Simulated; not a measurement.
# P₃+ (quintet): trial inputs and their diagnosis

2 inputs are run for P₃+ (quintet) as typed; the log has to tell whether the result can be used and what must change.

Computed with an electronic-structure code, Gaussian basis. Level: the settings change from run to run.

24 further runs of the same task are left out: 9 that didn't finish, 15 set aside as unsound or not needed. Runs told in other sessions of the task aren't counted.

## Step 1: What is computed

The geometry is a PBE0/def2-TZVP stationary point (not a proven minimum) of the parent state, kept for this charge and spin.

3 atoms, charge 1, spin multiplicity 5.

Atoms are counted from 1 here; the program's logs count them from 0.

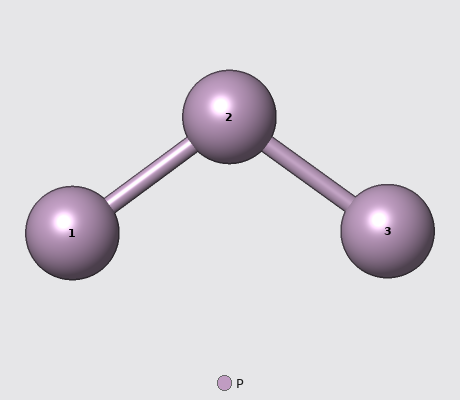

The geometry (phosphorus pink); atoms are numbered from 1 in the order of the file.

As a file:

```tsv
atom	x (Å)	y (Å)	z (Å)
P1	0.00000	-0.40431	1.65970
P2	0.00000	0.80863	0.00000
P3	0.00000	-0.40431	-1.65970
```

## Step 2: Input 1

Input file in.yaml:

```yaml
crystal:
  periodic: [false, false, false]
  atoms:
    - {symbol: P, position_ang: [0.000000, -0.404315, 1.659704]}
    - {symbol: P, position_ang: [0.000000, 0.808631, 0.000000]}
    - {symbol: P, position_ang: [0.000000, -0.404315, -1.659704]}
basis:
  gaussian: {orbitals: 6-31G, point_charges: [{charge: -1.00, position_ang: [4.629, -0.968, -0.503]}]}
total_charge: 1
magnetization: {spin_polarized: false, initial_magnetization: 4}
correlation: {method: ccsd_t, frozen_orbitals: {P: 9}}
scf: {lower_state_search: off}
output: {forces: true}
```

Started as:

```console
> dft run in.yaml --threads 1 --pin off --events-out ev --progress --plain --max-ram 2393MiB
```

What it wrote:

```text
Functional definition: HF
  name "HF"
  cite "Fock, Z. Phys. 61, 126 (1930) doi:10.1007/BF01340294"
  parent pbe
  exchange = exact_x
  correlation = 0
these checks for a lower state are left out or cut short: starts, cluster_reference, orbital_swaps, neighbouring_geometries, increment
Error: the typed cores hold 27 orbitals of each spin, and the molecule has 24 alpha and 20 beta electrons, too few to fill them
```

Wall time 0.03 s (1 thread of Arm Neoverse V1, shared host).

**Diagnosis.** The run was refused. The frozen-orbital counts are incomplete or too large. To mend it, leave frozen_orbitals out, or give each element a count that its core has.

## Step 3: Input 2

Input file in.yaml:

```yaml
crystal:
  periodic: [false, false, false]
  atoms:
    - {symbol: P, position_ang: [0.000000, -0.404315, 1.659704]}
    - {symbol: P, position_ang: [0.000000, 0.808631, 0.000000]}
    - {symbol: P, position_ang: [0.000000, -0.404315, -1.659704]}
basis:
  gaussian: {orbitals: STO-3G}
total_charge: 1
correlation: {method: fic_mrcisd_q, electrons: valence, active_space: {window: {electrons: 6, orbitals: 6}}}
scf: {lower_state_search: full}
magnetization: {spin_polarized: true, initial_magnetization: 4}
```

The command is unchanged.

What it wrote:

```text
Error: invalid value for `correlation.active_space`: it starts from restricted Hartree–Fock orbitals; set hamiltonian.xc: hf without magnetization.spin_polarized
```

It took 0.03 s on 1 thread of Arm Neoverse V1, shared host.

Diagnosis: The run was refused. An active space is asked on unrestricted orbitals. To mend it, drop spin_polarized: true.

## Step 4: Summary

```tsv
input	level	ended	cause	time
1	CCSD(T) on ROHF/6-31G	refused	the frozen-orbital counts are incomplete or too large	0.03 s
2	MRCISD+Q(6,6)/STO-3G	refused	an active space is asked on unrestricted orbitals	0.03 s
```

2 refused.
